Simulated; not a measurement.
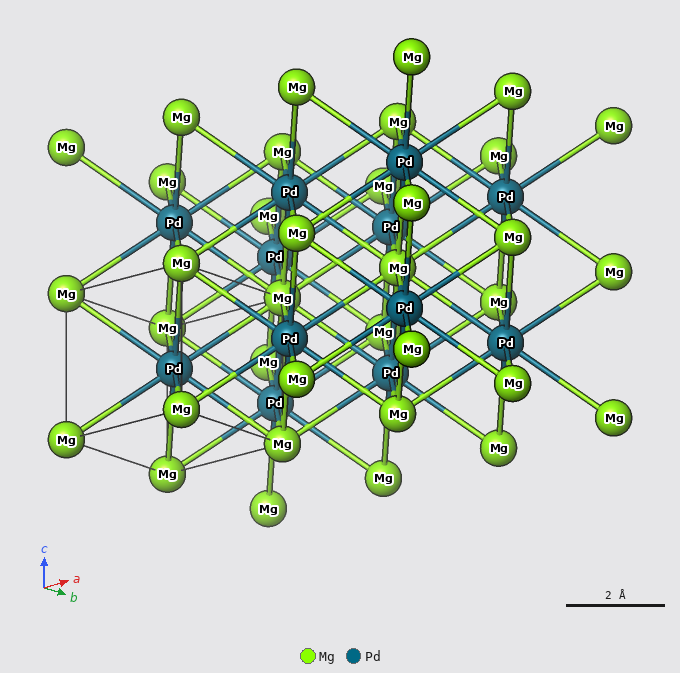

Figure 1. The input geometry (ball-and-stick view of the cell of the calculation, repeated 3 × 2 × 2, seen at an oblique angle).

**Single-point calculation of MgPd**

MgPd (Pm-3m, 2 atoms in the cell), computed with DFT, PBEsol, all-electron LAPW, Dirac equation with spin-orbit coupling; levels and slopes on a fine mesh, independent-particle optical spectra.

The structure derives from an entry of the Crystallography Open Database. It belongs to a series of runs on one base structure; here: spin-orbit coupling on.

Input file:
```yaml
crystal:
  lattice:
    - [3.1431276043, 0.0, 0.0]
    - [0.0, 3.1431276043, 0.0]
    - [0.0, 0.0, 3.1431276043]
  atoms:
    - { symbol: Mg, position: [0.0, 0.0, 0.0] }
    - { symbol: Pd, position: [0.5, 0.5, 0.5] }
kpoints:
  mp_grid: { grid: [10, 10, 10] }
scf:
  occupations: { method: fermi_dirac, width: 0.05 }
hamiltonian:
  xc: pbesol
  pseudopotentials: { kind: all_electron, lapw: { basis_error: 0.001 } }
magnetization:
  noncollinear: true
  spin_orbit: true
output:
  forces: true
  stress: true
  eigenvalues: true
  eigenstates:
    nscf_kmesh: { grid: [14, 14, 14] }
    de_dk: true
    e_range: [-14, 14]
  optics:
    e_range: [0, 20]
    de: 0.2
    sigma: 0.1
    bands: { spectra_wanted_up_to: 20 }
    nscf_kmesh: { grid: [14, 14, 14] }
    drude_damping: 0.1
checkpoint:
  write: ck
  write_wavefunctions: false
```

Run as:
```bash
dft run input.yaml --threads 1 --pin off --max-ram 3072MiB --backend cpu --events-out ev --progress --plain --runs-dir out
```

The program's output:
```
LAPW: plane waves up to 7.686 Å⁻¹, error target 1.0e-3 eV per atom; Dirac's equation on spinors; Mg in spheres of 1.220 Å, 10 of its electrons in bands; Pd in spheres of 1.502 Å, 18 of its electrons in bands (how accurate: hamiltonian.pseudopotentials.lapw.basis_error, Limitations)
Engine: dft, x86_64-unknown-linux-gnu
Pseudopotentials: kind: all_electron
Pseudopotential: Mg, LAPW, valence charge 10, lapw/all_electron/dirac/gaussian/Mg, Dirac's equation, gaussian nucleus
Pseudopotential: Pd, LAPW, valence charge 18, lapw/all_electron/dirac/gaussian/Pd, Dirac's equation, gaussian nucleus
Functional definition: PBEsol
  exchange = pbesol_x
  correlation = pbesol_c
non-collinear run that drives no moment, with spin-orbit: no starting moment large enough to seed its density (crystal.atoms[].spin), no starting occupations that ask for one, no magnetisation constraint and no magnetic field, so the semilocal B_xc is pinned to zero
Crystal: 2 atoms, lattice volume = 31.052 Å³
Basis set: ecut = 225.0756410516825 eV, 251 PW (Γ), exchange–correlation at level 2
Bands: 36, of which v1, the nominal top of the filled ones, is band 28 counted from 1 (27 counted from 0)
Symmetry: 48 space group operations + 48 with time reversal
Magnetic group: BNS 221.93 (UNI 1595), of the structure as read, at distance tolerance 3.1e-5 Å
k-points: 56 of 1000
Non-local potential: Mg, projectors of the file, none
Non-local potential: Pd, projectors of the file, none
Initial density: superposition of atomic densities (chi_scale 0.1, normalization cell, long waves kept (reshape's long-wave potential 0.00 eV rms))
Initial wavefunctions: plane waves of lowest kinetic energy (no species holds an atomic orbital)
Functional: x = pbesol(κ = 0.804, μ = 0.12345679012345678), c = pbesol(β = 0.046)
iter 1 solved again at ethr=3.92e-3 eV; its pass at ethr=1.00e-1 eV (dr2=1.10e0 eV) is discarded
SCF iter   1: F=—  HF=-142712.323689 eV  |F-HF|=—  |Δ(HF+E_count)|=         —  Δρ=5.44e-2  dr2=1.10e0  dr2_m=0.00e0 (ungated)  ethr=3.92e-3  |M|=0.00e0 ∫|m|=0.00e0 μB  β_m=0.30  ⟨swp⟩=2.0  Hψ=14256  notcnv=0
preconditioner: auto → none  [metal: Δε(μ)=0.059 eV  Ē_g=8.444 eV  σ=0.050 eV  W_gap=0.27  n_scr=6 (ndim 8)  ℏωp=23.1 eV  f_vac=0.000  D(μ)=0.65/eV (n_scr^D=0)  sad-step TF]
iter 2 solved again at ethr=2.28e-4 eV; its pass at ethr=3.92e-3 eV (dr2=6.37e-2 eV) is discarded
SCF iter   2: F=—  HF=-142710.415340 eV  |F-HF|=—  |Δ(HF+E_count)|=    1.91e0  Δρ=1.13e-2  dr2=6.38e-2  dr2_m=0.00e0 (ungated)  ethr=2.28e-4  |M|=0.00e0 ∫|m|=0.00e0 μB  β_m=0.27  ⟨swp⟩=2.0  Hψ=10610  notcnv=0
SCF iter   3: F=—  HF=-142710.213710 eV  |F-HF|=—  |Δ(HF+E_count)|=   2.02e-1  Δρ=7.21e-3  dr2=1.27e-2  dr2_m=0.00e0 (ungated)  ethr=2.28e-4  |M|=0.00e0 ∫|m|=0.00e0 μB  β_m=0.49  ⟨swp⟩=2.1  Hψ=6050  notcnv=0
SCF iter   4: F=—  HF=-142710.196686 eV  |F-HF|=—  |Δ(HF+E_count)|=         —  Δρ=2.20e-3  dr2=1.23e-3  dr2_m=0.00e0 (ungated)  ethr=4.53e-5  |M|=0.00e0 ∫|m|=0.00e0 μB  β_m=0.53  ⟨swp⟩=2.0  Hψ=5604  notcnv=0
the basis was enlarged: its passes take 2.1 MiB over the memory plan, 1 of 1 planned eigensolver slots
SCF iter   5: F=—  HF=-142710.195028 eV  |F-HF|=—  |Δ(HF+E_count)|=   1.66e-3  Δρ=1.40e-4  dr2=4.68e-6  dr2_m=0.00e0 (ungated)  ethr=4.39e-6  |M|=0.00e0 ∫|m|=0.00e0 μB  β_m=0.60  ⟨swp⟩=2.0  Hψ=5608  notcnv=0
SCF iter   6: F=—  HF=-142710.195012 eV  |F-HF|=—  |Δ(HF+E_count)|=   1.54e-5  Δρ=3.25e-5  dr2=2.06e-7  dr2_m=0.00e0 (ungated)  ethr=1.67e-8  |M|=0.00e0 ∫|m|=0.00e0 μB  β_m=0.65  ⟨swp⟩=3.0  Hψ=6046  notcnv=0
SCF iter   7: F=—  HF=-142710.195012 eV  |F-HF|=—  |Δ(HF+E_count)|=   9.92e-9  Δρ=5.39e-6  dr2=4.49e-9  dr2_m=0.00e0 (ungated)  ethr=7.37e-10  |M|=0.00e0 ∫|m|=0.00e0 μB  β_m=0.73  ⟨swp⟩=2.1  Hψ=5612  notcnv=0
SCF iter   8: F=—  HF=-142710.195012 eV  |F-HF|=—  |Δ(HF+E_count)|=   5.12e-9  Δρ=3.76e-7  dr2=4.03e-11  dr2_m=0.00e0 (ungated)  ethr=1.60e-11  |M|=0.00e0 ∫|m|=0.00e0 μB  β_m=0.80  ⟨swp⟩=2.2  Hψ=5640  notcnv=0
SCF iter   9: F=—  HF=-142710.195012 eV  |F-HF|=—  |Δ(HF+E_count)|=    0.00e0  Δρ=5.97e-8  dr2=2.94e-13  dr2_m=0.00e0 (ungated)  ethr=1.58e-12 (applied; sched 1.00e-12)  |M|=0.00e0 ∫|m|=0.00e0 μB  β_m=0.82  ⟨swp⟩=2.0  Hψ=5606  notcnv=0
SCF iter  10: F=-142710.195012 eV  HF=-142710.195012 eV  |F-HF|=2.91e-11  |Δ(HF+E_count)|=  3.20e-10  Δρ=1.16e-8  dr2=6.37e-14  dr2_m=0.00e0 (ungated)  ethr=1.58e-12 (applied; sched 1.00e-12)  |M|=0.00e0 ∫|m|=0.00e0 μB  ⟨swp⟩=2.0  Hψ=5604  notcnv=0
SCF 1 converged in 10 iterations: F = -142710.195012 eV  dr2 = 6.37e-14
```

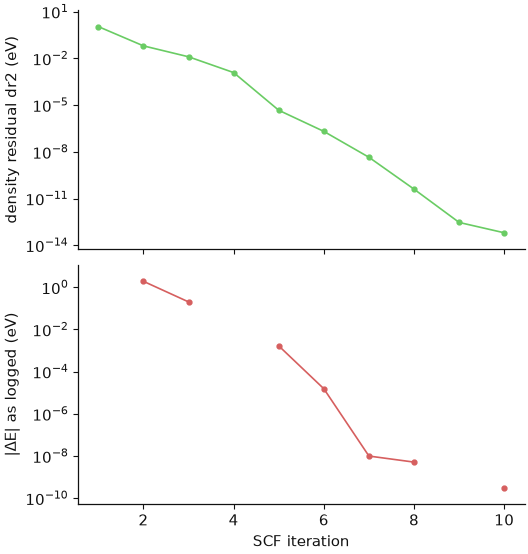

Figure 2. Convergence of the self-consistent field: density residual dr2 and size of the energy change against the SCF iteration. The residual falls at every step.

```
NSCF: frozen V_eff on 120 k-points
NSCF: frozen V_eff on 120 k-points
SCF converged after 10 iterations
Magnetization: |M| = 0.0000 μB,  M = (+0.0000, +0.0000, +0.0000) μB
Absolute magnetization: 0.0000 μB (∫|m|)
  site 0: m = (+0.0000, +0.0000, +0.0000) μB, |m| = 0.0000 μB  (R = 1.22 Å)
  site 1: m = (+0.0000, +0.0000, +0.0000) μB, |m| = 0.0000 μB  (R = 1.50 Å)
Free energy (F): -142710.195012 eV
Harris-Foulkes:  -142710.195012 eV  (|F-HF|=2.91e-11)
Internal energy: -142710.186192 eV  (E = F + TS)
E sigma→0 (E₀):  -142710.190602 eV
Entropy (-TS):   -0.008820 eV (-4.410 meV/atom)
Fermi energy:    14.399423 eV
--- Per-component energies (eV) ---
  E_band       = -502.662378
  E_kinetic    = 148807.968369
  E_xc         = -4294.301067
  E_electrostatic = -287223.853494  (all electrons and nuclei)
  E_smearing   = -0.008820  (= −TS)
  E_closure    = 0.000000  (closes the sum)
  E_atoms      = -142702.612967  (free atoms, spherical and without spin; not in F)
  Σ components = -142710.195012   (vs F -142710.195012, Δ=0.00e0)
  Basis errors (estimates in eV, not in F): energy 2.5e-4 per atom: plane waves 2.1e-4 (1.1e-4 summed), levels above the bands 1.6e-65, relativity 3.8e-8, radial functions 4.4e-5, core shells 5.0e-7; eigenvalues (radial functions only) 2.5e-6; not estimated: angular momenta, meshes, grids; target (lapw.basis_error) 1.0e-3; muffin-tin radii Mg 1.220 Å, Pd 1.502 Å
--- Forces (eV/Å), atoms counted from 1 ---
  atom   1  Mg    -0.00000000     0.00000000     0.00000000
  atom   2  Pd    -0.00000000    -0.00000000     0.00000000
  max |Σ_I F_I| component: 2.86e-28 eV/Å
--- Stress (GPa, compression-positive) ---
       -0.063863      -0.000000       0.000000
       -0.000000      -0.063863       0.000000
        0.000000       0.000000      -0.063863
  P = ⅓ Tr σ = -0.0639 GPa (-0.639 kbar)
--- Band table (eV; the first three rows and the last of 56) ---
  k-point 0: bands = ["-69.9302", "-69.9302", "-60.1737", "-60.1737", "-38.7943", "-38.7943", "-34.2989", "-34.2989", "-34.2989", "-34.2989", "-27.3096", "-27.3096", "-27.0221", "-27.0221", "-27.0221", "-27.0221", "6.7008", "6.7008", "10.2863", "10.2863", "10.2863", "10.2863", "12.2804", "12.2804", "12.2804", "12.2804", "12.5616", "12.5616", "21.2948", "21.2948", "21.6367", "21.6367", "21.6367", "21.6367", "24.3409", "24.3409"]
  k-point 1: bands = ["-69.9299", "-69.9299", "-60.1736", "-60.1736", "-38.7954", "-38.7954", "-34.3023", "-34.3023", "-34.2984", "-34.2984", "-27.3103", "-27.3103", "-27.0236", "-27.0236", "-27.0221", "-27.0221", "6.8690", "6.8690", "10.3192", "10.3192", "10.3565", "10.3565", "12.1975", "12.1975", "12.2518", "12.2518", "12.5141", "12.5141", "20.2189", "20.2189", "21.6489", "21.6489", "21.8678", "21.8678", "24.2105", "24.2105"]
  k-point 2: bands = ["-69.9292", "-69.9292", "-60.1733", "-60.1733", "-38.7981", "-38.7981", "-34.3113", "-34.3113", "-34.2970", "-34.2970", "-27.3120", "-27.3120", "-27.0276", "-27.0276", "-27.0220", "-27.0220", "7.3556", "7.3556", "10.4071", "10.4071", "10.5421", "10.5421", "11.9926", "11.9926", "12.1139", "12.1139", "12.4655", "12.4655", "18.1829", "18.1829", "22.2746", "22.2746", "22.5080", "22.5080", "23.8656", "23.8656"]
  k-point 55: bands = ["-69.9218", "-69.9218", "-60.1699", "-60.1699", "-38.8265", "-38.8265", "-34.3447", "-34.3447", "-34.3447", "-34.3447", "-27.3282", "-27.3282", "-27.0419", "-27.0419", "-27.0419", "-27.0419", "10.0634", "10.0634", "10.0634", "10.0634", "10.2702", "10.2702", "13.1380", "13.1380", "13.1380", "13.1380", "17.5326", "17.5326", "17.9979", "17.9979", "17.9979", "17.9979", "20.8709", "20.8709", "21.6185", "21.6185"]
--- Fermi surface from the table of eigenstates, both spin states counted (twice the sheets' area in a run without spin) ---
  How far the three rows differ hints at the mesh's error and does not bound it.
  reading                E - E_F (eV)   area (Å⁻²)  resistivity times mean free path along x, y, z (Ω·m²), under one mean free path over the surface
  by tetrahedra                0.1253       37.938  8.0583e-16  8.0583e-16  8.0583e-16
  by the states' slopes        0.0238       26.038  1.1741e-15  1.1741e-15  1.1741e-15
  on every second point        0.2709       27.000  1.1323e-15  1.1323e-15  1.1323e-15
```

Results in brief:

```tsv
quantity	value
outcome	converged
space group (tolerance 0.01 Å)	Pm-3m (221)
electrons in bands (core shells apart)	28
free energy	−142710.1950 eV
Fermi energy	14.399 eV
net moment of the cell	0.00 μB
integrated absolute moment	0.00 μB
pressure	−0.06 GPa
largest force (length of the vector)	under 0.001 eV/Å
hardware	1 thread of Intel Xeon (Granite Rapids), 32 GiB of memory available, shared host
wall time	1.9 min
peak memory	0.67 GiB
```

Notes:

Warnings of the run: the optical spectrum is taken on partly filled bands.
